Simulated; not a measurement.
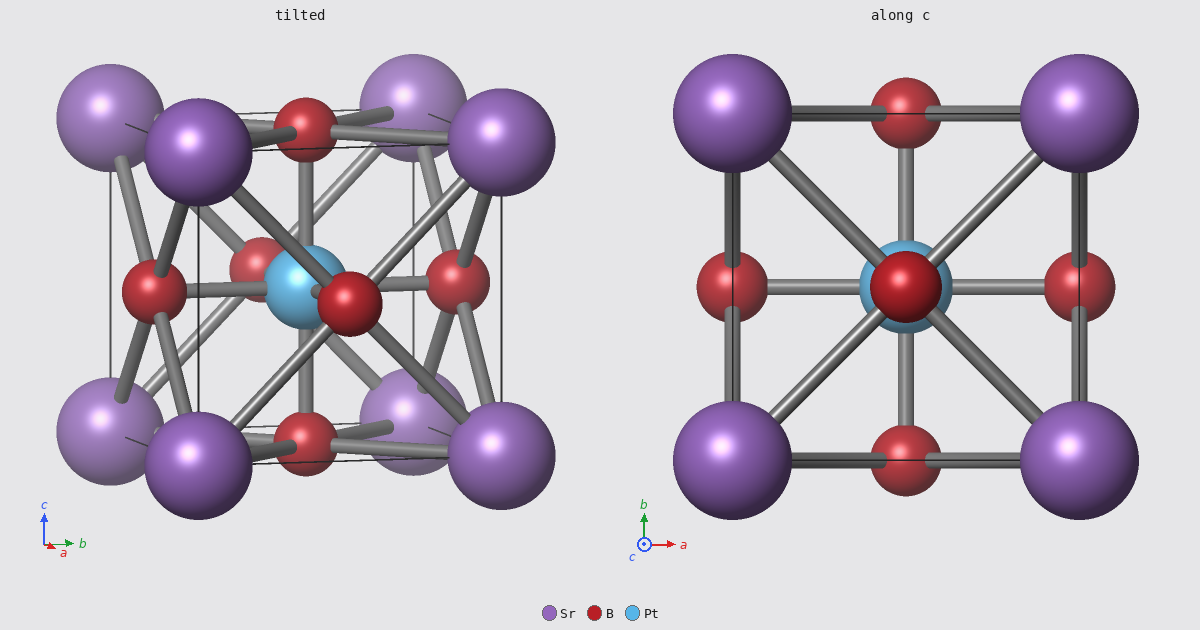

Crystal structure, ball-and-stick style, seen slightly off an axis and along the c axis. Atoms at the boundary of the conventional unit cell (the box) are drawn once for each face, edge or corner they touch. Cell: a = 4.23 Å, b = 4.23 Å, c = 4.23 Å, α = 90.00°, β = 90.00°, γ = 90.00°.

The cell started as a structure type filled with these elements by a generator (whether the compound takes this form wasn't checked). Earlier steps of the study may have refined or changed the cell and positions. It went into a calculation with the program.

Question: Summary of the structure:

Answer: It has the composition SrB₃Pt. It is primitive cubic, space group Pm-3m (No. 221). Atoms per cell: 5 (1 Sr, 3 B, 1 Pt). About every Sr there are twelve B in a cuboctahedral arrangement at about 3.0 Å. Around each B lie four Sr and two Pt in a distorted octahedral arrangement (about 3.0 Å to Sr, 2.1 Å to Pt). Around each Pt lie six B in an octahedral arrangement at about 2.1 Å. The bonds build a three-dimensional framework.

The calculation: unnamed code, DFT PBE, scalar-relativistic, plane waves, PAW, with E_cut = 420 eV, k-grid 10×10×10, Gaussian smearing of 0.1 eV, no spin polarisation.

Question: What does the calculation say: metal or gapped?

Answer: A metal: bands cross the Fermi level.

Question: Predict the Bader charges.

Answer: Sr +1.23 e; B -0.16 e; Pt -0.74 e.

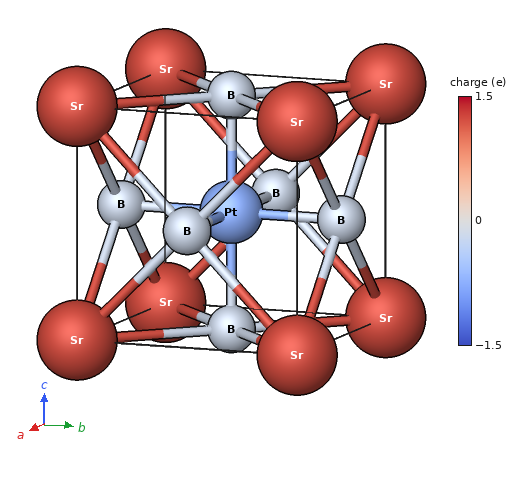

The atoms coloured by those charges. The run's cell of 5 atoms is drawn.

Question: Has the structure come to rest?

Answer: Yes. All forces vanish to within 0.01 eV/Å. The pressure is 0.0 GPa, close to zero.

The PBE single point behind this (5 atoms in its input) needed 65 s on one thread of Intel Xeon Platinum 8375C (Ice Lake), with a peak memory of 0.5 GiB. Launch command: `dft run input.yaml --threads 1 --pin off --max-ram 2048MiB --backend cpu --events-out ev --progress --plain --runs-dir out`. The host was shared, so the time is rough. The program was a development build.
